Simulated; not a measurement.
# Run report: GaAsH6S, geometry relaxation

GaAsH6S, computed with RKS PBE0-D4/def2-SVP.

The input holds or restrains some coordinates. Forces given for the steps count only the free coordinates. Figures and captions count atoms from 1; the log counts them from 0 in places.

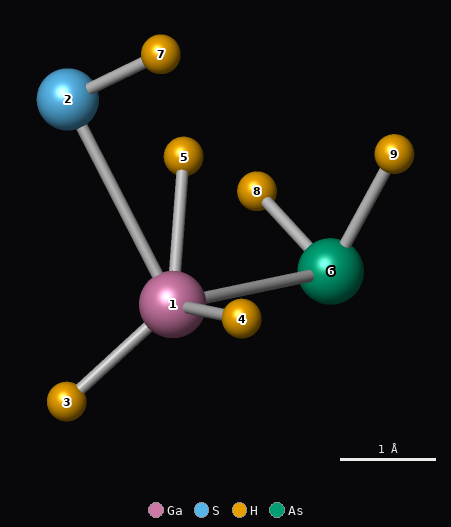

Fig. 1: The structure as given in the input (ball-and-stick view, seen at a tilt; atoms are numbered from 1 in the order of the input). Sticks mark near contacts.

**Summary**

| quantity | value |
| --- | --- |
| outcome | converged under the restraints of the input |
| total energy | −124116.2088 eV |
| mean-field energy | −124116.0062 eV |
| dispersion energy | −0.2027 eV |
| SCF solution under orbital rotations | stable |
| largest force (length of the vector) at the end, held atoms and coordinates included | 1.193 eV/Å |
| dipole moment | 1.58 D |
| hardware | 8 threads of Arm Neoverse V1, 23 GiB of memory available, shared host |
| wall time | 9.5 s (CPU time 56 s) |
| peak memory | 0.31 GiB |

**Input file**
```yaml
crystal:
  periodic: [false, false, false]
  atoms:
    - {symbol: Ga, position_ang: [-0.979300, -0.074600, -0.569500]}
    - {symbol: S, position_ang: [1.187300, -0.310200, -1.641800]}
    - {symbol: H, position_ang: [-1.819800, -1.284300, -1.045200]}
    - {symbol: H, position_ang: [-1.460100, 1.341900, -0.997500]}
    - {symbol: H, position_ang: [0.714700, -0.304900, 0.015800]}
    - {symbol: As, position_ang: [-0.394300, -0.139400, 1.905400]}
    - {symbol: H, position_ang: [1.414500, 0.999400, -1.527000]}
    - {symbol: H, position_ang: [0.691000, -1.183700, 1.968000]}
    - {symbol: H, position_ang: [0.646000, 0.955700, 1.891800]}
basis:
  gaussian: {orbitals: def2-SVP}
hamiltonian: {xc: pbe0, dispersion: d4}
relax: {f_tol: 0.04, max_steps: 150, escape_saddle: false, constraints: [{distance: [0, 5]}, {distance: [1, 4]}, {distance: [0, 1]}, {distance: [4, 5]}]}
```

Launch command:
```bash
dft run in.yaml --threads 8 --pin off --events-out ev --progress --plain --max-ram 19148MiB
```

**Log**
```
Functional definition: PBE0
  name "PBE0"
  cite "Adamo & Barone, J. Chem. Phys. 110, 6158 (1999) doi:10.1063/1.478522"
  cite "Perdew, Burke & Ernzerhof, Phys. Rev. Lett. 77, 3865 (1996) doi:10.1103/PhysRevLett.77.3865"
  parent pbe
  parameter a = 0.25
  parameter kappa = 0.804
  parameter beta = 0.06672455060314922
  exchange = (1 - a)*pbe_x(kappa = kappa, mu = beta*pi^2/3) + a*exact_x
  correlation = pbe_c(beta = beta)
1174 factors; integrals over basis functions are off by at most 2.4e-4 eV
mean field evaluation 1: about -124115.1782 eV, gradient 2.1e1 eV
mean field evaluation 2: about -124115.3482 eV, gradient 2.2e1 eV
mean field evaluation 4: about -124115.8587 eV, gradient 6.5e-1 eV
mean field evaluation 8: about -124115.8681 eV, gradient 1.9e-2 eV
mean field -124115.86811490 eV, -4561.1740244655 hartree, gradient 4.3e-5 eV, S^2 0.000000; 0 other end points of the search recorded, 0 dependent functions left out
the calculation of the forces begins
reference -124115.86814224 eV, -4561.1740254704 hartree; 43, 43 occupied and 69, 69 virtual orbitals, 1174 factors
relax step   1: F+E_penalty+E_count = -124116.07046799 eV  Δ(F+E_penalty+E_count) = +0.000e0 eV  max|allowed force component| = 5.245e-1 eV/Å  Δτ_max = 0.0000 Å  (25 SCF iters, accepted)
  distance Ga 0 - As 5 held at 2.543925 Å   reaction = -3.6082e-1 eV/Å
  distance S 1 - H 4 held at 1.723664 Å   reaction = +1.5250e0 eV/Å
  distance Ga 0 - S 1 held at 2.428887 Å   reaction = -6.7307e-1 eV/Å
  distance H 4 - As 5 held at 2.197239 Å   reaction = +5.7847e-1 eV/Å
these checks for a lower state are left out or cut short: starts, cluster_reference, orbital_swaps, neighbouring_geometries, increment
1174 factors; integrals over basis functions are off by at most 2.7e-4 eV
mean field evaluation 16: about -124115.9658 eV, gradient 1.4e-1 eV
mean field -124115.97372010 eV, -4561.1779053852 hartree, gradient 1.3e-5 eV, S^2 0.000000; 0 other end points of the search recorded, 0 dependent functions left out
the calculation of the forces begins
reference -124115.97374769 eV, -4561.1779063990 hartree; 43, 43 occupied and 69, 69 virtual orbitals, 1174 factors
relax step   2: F+E_penalty+E_count = -124116.17592460 eV  Δ(F+E_penalty+E_count) = -1.055e-1 eV  max|allowed force component| = 2.503e-1 eV/Å  Δτ_max = 0.1686 Å  (29 SCF iters, accepted)
  distance Ga 0 - As 5 held at 2.543925 Å   reaction = -2.0814e-1 eV/Å
  distance S 1 - H 4 held at 1.723664 Å   reaction = +1.3789e0 eV/Å
  distance Ga 0 - S 1 held at 2.428887 Å   reaction = -6.3752e-1 eV/Å
  distance H 4 - As 5 held at 2.197239 Å   reaction = +5.5392e-1 eV/Å
these checks for a lower state are left out or cut short: starts, cluster_reference, orbital_swaps, neighbouring_geometries, increment
1174 factors; integrals over basis functions are off by at most 2.7e-4 eV
mean field -124115.99609867 eV, -4561.1787277824 hartree, gradient 9.2e-6 eV, S^2 0.000000; 0 other end points of the search recorded, 0 dependent functions left out
the calculation of the forces begins
reference -124115.99612610 eV, -4561.1787287905 hartree; 43, 43 occupied and 69, 69 virtual orbitals, 1174 factors
relax step   3: F+E_penalty+E_count = -124116.19906355 eV  Δ(F+E_penalty+E_count) = -2.314e-2 eV  max|allowed force component| = 3.511e-1 eV/Å  Δτ_max = 0.1057 Å  (29 SCF iters, accepted)
  distance Ga 0 - As 5 held at 2.543925 Å   reaction = -1.8444e-1 eV/Å
  distance S 1 - H 4 held at 1.723664 Å   reaction = +1.4575e0 eV/Å
  distance Ga 0 - S 1 held at 2.428887 Å   reaction = -4.5549e-1 eV/Å
  distance H 4 - As 5 held at 2.197239 Å   reaction = +5.6178e-1 eV/Å
these checks for a lower state are left out or cut short: starts, cluster_reference, orbital_swaps, neighbouring_geometries, increment
1174 factors; integrals over basis functions are off by at most 2.7e-4 eV
mean field evaluation 32: about -124116.0026 eV, gradient 2.0e-5 eV
mean field -124116.00259423 eV, -4561.1789664900 hartree, gradient 8.3e-5 eV, S^2 0.000000; 0 other end points of the search recorded, 0 dependent functions left out
the calculation of the forces begins
reference -124116.00262175 eV, -4561.1789675010 hartree; 43, 43 occupied and 69, 69 virtual orbitals, 1174 factors
relax step   4: F+E_penalty+E_count = -124116.20542727 eV  Δ(F+E_penalty+E_count) = -6.364e-3 eV  max|allowed force component| = 1.257e-1 eV/Å  Δτ_max = 0.0239 Å  (26 SCF iters, accepted)
  distance Ga 0 - As 5 held at 2.543925 Å   reaction = -1.4001e-1 eV/Å
  distance S 1 - H 4 held at 1.723664 Å   reaction = +1.4182e0 eV/Å
  distance Ga 0 - S 1 held at 2.428887 Å   reaction = -4.2830e-1 eV/Å
  distance H 4 - As 5 held at 2.197239 Å   reaction = +5.0897e-1 eV/Å
these checks for a lower state are left out or cut short: starts, cluster_reference, orbital_swaps, neighbouring_geometries, increment
1174 factors; integrals over basis functions are off by at most 2.6e-4 eV
mean field -124116.00472571 eV, -4561.1790448201 hartree, gradient 8.5e-5 eV, S^2 0.000000; 0 other end points of the search recorded, 0 dependent functions left out
the calculation of the forces begins
reference -124116.00475324 eV, -4561.1790458318 hartree; 43, 43 occupied and 69, 69 virtual orbitals, 1174 factors
relax step   5: F+E_penalty+E_count = -124116.20759339 eV  Δ(F+E_penalty+E_count) = -2.166e-3 eV  max|allowed force component| = 4.768e-2 eV/Å  Δτ_max = 0.0577 Å  (26 SCF iters, accepted)
  distance Ga 0 - As 5 held at 2.543925 Å   reaction = -1.1138e-1 eV/Å
  distance S 1 - H 4 held at 1.723664 Å   reaction = +1.4044e0 eV/Å
  distance Ga 0 - S 1 held at 2.428887 Å   reaction = -4.1794e-1 eV/Å
  distance H 4 - As 5 held at 2.197239 Å   reaction = +4.8167e-1 eV/Å
these checks for a lower state are left out or cut short: starts, cluster_reference, orbital_swaps, neighbouring_geometries, increment
1174 factors; integrals over basis functions are off by at most 2.6e-4 eV
mean field -124116.00615138 eV, -4561.1790972127 hartree, gradient 8.2e-5 eV, S^2 0.000000; 0 other end points of the search recorded, 0 dependent functions left out
the calculation of the forces begins
reference -124116.00617894 eV, -4561.1790982256 hartree; 43, 43 occupied and 69, 69 virtual orbitals, 1174 factors
relax step   6: F+E_penalty+E_count = -124116.20881416 eV  Δ(F+E_penalty+E_count) = -1.221e-3 eV  max|allowed force component| = 2.878e-2 eV/Å  Δτ_max = 0.0442 Å  (25 SCF iters, accepted)
```

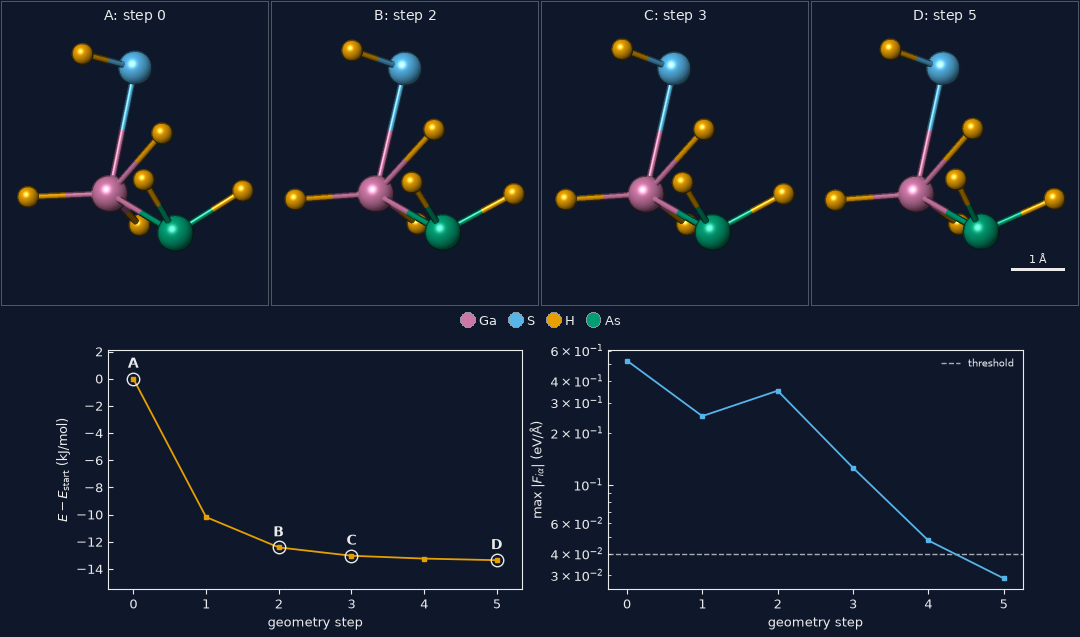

Fig. 2: Frames of the restrained relaxation (ball-and-stick view, seen at an oblique angle) above the curves, on which the letters mark them (the first geometry is step 0 here and step 1 in the log).

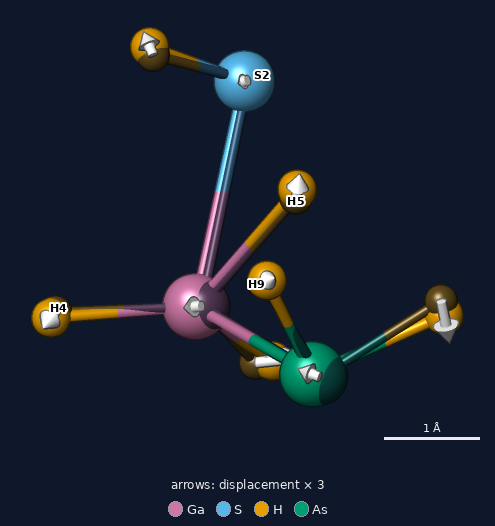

Fig. 3: Start (faint) and end (solid) with the displacements as white arrows, magnified 3 times (ball-and-stick view, seen at an oblique angle). The two geometries are laid on each other by the best rigid fit. The largest move after the best rigid fit is that of H3, 0.19 Å. Largest moves by element: H 0.19 Å, As 0.09 Å, Ga 0.09 Å, S 0.05 Å. Distances before and after: Ga1–H5 1.807 → 1.971 Å, S2–H7 1.334 → 1.352 Å, As6–H8 1.507 → 1.523 Å, Ga1–H3 1.548 → 1.560 Å. Among the angles that change: H3–Ga1–H4 117.3° → 130.2°, H3–Ga1–H5 120.6° → 112.1°, H3–Ga1–As6 113.8° → 106.5°. The energy falls by 13.3 kJ/mol in 5 geometry steps. Largest force component: 0.52 eV/Å at the start, 0.029 eV/Å at the end. (Atoms are counted from 1 in the order of the input.)

```
  distance Ga 0 - As 5 held at 2.543925 Å   reaction = -1.1144e-1 eV/Å
  distance S 1 - H 4 held at 1.723664 Å   reaction = +1.3866e0 eV/Å
  distance Ga 0 - S 1 held at 2.428887 Å   reaction = -4.0499e-1 eV/Å
  distance H 4 - As 5 held at 2.197239 Å   reaction = +4.7787e-1 eV/Å
1174 factors; integrals over basis functions are off by at most 2.6e-4 eV
mean field -124116.00615138 eV, -4561.1790972127 hartree, gradient 8.2e-5 eV, S^2 0.000000; 1 other end points of the search recorded, 0 dependent functions left out
the calculation of the forces begins
reference -124116.00617894 eV, -4561.1790982256 hartree; 43, 43 occupied and 69, 69 virtual orbitals, 1174 factors
Total energy: -124116.20884172 eV, -4561.1865459454 hartree
Atom 0 at    -1.028945    -0.046294    -0.636072 Å, force    -0.386856     0.071991     0.065485 eV/Å
Atom 1 at     1.153852    -0.295024    -1.671939 Å, force     0.095165    -0.012851     1.188628 eV/Å
Atom 2 at    -1.722486    -1.409645    -0.940655 Å, force     0.000837    -0.009647     0.007686 eV/Å
Atom 3 at    -1.500856     1.413424    -0.932587 Å, force     0.002334    -0.013472    -0.002470 eV/Å
Atom 4 at     0.815561    -0.281199     0.018145 Å, force     0.006513     0.020171    -0.963786 eV/Å
Atom 5 at    -0.410295    -0.085998     1.831163 Å, force     0.294951    -0.049347    -0.285197 eV/Å
Atom 6 at     1.464272     1.019546    -1.610583 Å, force    -0.004047    -0.009411    -0.007976 eV/Å
Atom 7 at     0.534190    -1.269453     1.991704 Å, force    -0.008686     0.007320    -0.004803 eV/Å
Atom 8 at     0.694707     0.954544     1.950824 Å, force    -0.000210    -0.004755     0.002432 eV/Å
Dipole moment:     0.284988     0.164028    -0.014089 e Å
```

**Trajectory as extended XYZ (Å, eV, eV/Å), 6 frames, from step=1 to step=6**
```
9
Properties=species:S:1:pos:R:3:forces:R:3 step=1 energy=-124116.07047
Ga   -0.9793   -0.0746   -0.5695   -1.0671   0.1952  -0.3684
S     1.1873   -0.3102   -1.6418   -0.1084  -0.4698   1.1594
H    -1.8198   -1.2843   -1.0452    0.0446  -0.3975   0.1403
H    -1.4601    1.3419   -0.9975    0.0952   0.2893   0.1979
H     0.7147   -0.3049    0.0158    0.6507  -0.0952  -0.7476
As   -0.3943   -0.1394    1.9054    0.0136   0.0597  -0.4665
H     1.4145    0.9994   -1.5270    0.1520   0.4698  -0.0340
H     0.6910   -1.1837    1.9680    0.1257  -0.3426   0.0316
H     0.6460    0.9557    1.8918    0.0936   0.2910   0.0873
9
Properties=species:S:1:pos:R:3:forces:R:3 step=2 energy=-124116.17593
Ga   -1.0215   -0.0714   -0.6130   -0.7547   0.3132  -0.0538
S     1.1554   -0.2950   -1.6668    0.1333  -0.1038   1.0299
H    -1.7768   -1.4086   -0.9553    0.1696   0.1492   0.0225
H    -1.4566    1.4236   -0.8660    0.0139  -0.2059   0.0004
H     0.7549   -0.3104    0.0096    0.2706   0.0951  -0.8224
As   -0.4184   -0.1231    1.8578    0.2646  -0.0871  -0.4111
H     1.5518    1.0029   -1.6249   -0.1752  -0.1223   0.1026
H     0.6203   -1.2364    1.9315    0.0399   0.0625   0.1025
H     0.5909    1.0183    1.9271    0.0380  -0.1009   0.0294
9
Properties=species:S:1:pos:R:3:forces:R:3 step=3 energy=-124116.19906
Ga   -1.0228   -0.0347   -0.6326   -0.5223  -0.0260   0.0157
S     1.1528   -0.3324   -1.6708    0.0952   0.3063   1.2279
H    -1.7316   -1.3922   -0.9691    0.0102   0.1118   0.0242
H    -1.4645    1.4501   -0.8917    0.0369  -0.1336  -0.0027
H     0.7970   -0.3194    0.0157    0.0578   0.0014  -0.9442
As   -0.4179   -0.1291    1.8365    0.3846   0.0056  -0.3054
H     1.4530    0.9929   -1.5885    0.0088  -0.2512  -0.0529
H     0.6275   -1.2330    1.9715   -0.0504   0.0369  -0.0087
H     0.6066    0.9977    1.9291   -0.0209  -0.0512   0.0461
9
Properties=species:S:1:pos:R:3:forces:R:3 step=4 energy=-124116.20543
Ga   -1.0295   -0.0444   -0.6319   -0.4212   0.0456   0.0524
S     1.1488   -0.3188   -1.6707    0.1070   0.0799   1.2000
H    -1.7491   -1.3877   -0.9687    0.0067   0.0043   0.0125
H    -1.4692    1.4304   -0.8994   -0.0070  -0.0072  -0.0100
H     0.8022   -0.3157    0.0177    0.0387   0.0335  -0.9681
As   -0.4166   -0.1236    1.8358    0.3506  -0.0316  -0.2890
H     1.4751    0.9951   -1.5973   -0.0191  -0.1056  -0.0119
H     0.6243   -1.2295    1.9676   -0.0384   0.0004   0.0056
H     0.6138    0.9940    1.9469   -0.0174  -0.0192   0.0086
9
Properties=species:S:1:pos:R:3:forces:R:3 step=5 energy=-124116.20759
Ga   -1.0301   -0.0473   -0.6328   -0.4073   0.0462   0.0625
S     1.1520   -0.3022   -1.6687    0.0967   0.0006   1.1924
H    -1.7338   -1.4013   -0.9596    0.0066   0.0031   0.0158
H    -1.4877    1.4192   -0.9122   -0.0071   0.0033  -0.0135
H     0.8078   -0.3058    0.0203    0.0287   0.0562  -0.9810
As   -0.4137   -0.0976    1.8348    0.2982  -0.0522  -0.2995
H     1.4689    1.0118   -1.5984   -0.0101  -0.0477   0.0012
H     0.5716   -1.2485    1.9813   -0.0081  -0.0198   0.0096
H     0.6649    0.9717    1.9353    0.0024   0.0103   0.0125
9
Properties=species:S:1:pos:R:3:forces:R:3 step=6 energy=-124116.20881
Ga   -1.0289   -0.0463   -0.6361   -0.3869   0.0720   0.0655
S     1.1539   -0.2950   -1.6719    0.0952  -0.0129   1.1886
H    -1.7225   -1.4096   -0.9407    0.0008  -0.0096   0.0077
H    -1.5009    1.4134   -0.9326    0.0023  -0.0135  -0.0025
H     0.8156   -0.2812    0.0181    0.0065   0.0202  -0.9638
As   -0.4103   -0.0860    1.8312    0.2950  -0.0493  -0.2852
H     1.4643    1.0195   -1.6106   -0.0040  -0.0094  -0.0080
H     0.5342   -1.2695    1.9917   -0.0087   0.0073  -0.0048
H     0.6947    0.9545    1.9508   -0.0002  -0.0048   0.0024
```

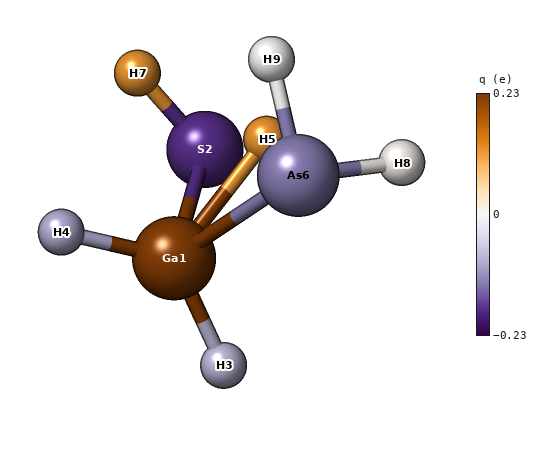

Fig. 4: Mulliken charges, as the colour of each atom (ball-and-stick view, seen at a tilt; atoms are numbered from 1 in the order of the input). By element: Ga +0.22, S −0.18, H −0.09 to +0.12 and As −0.13 e.
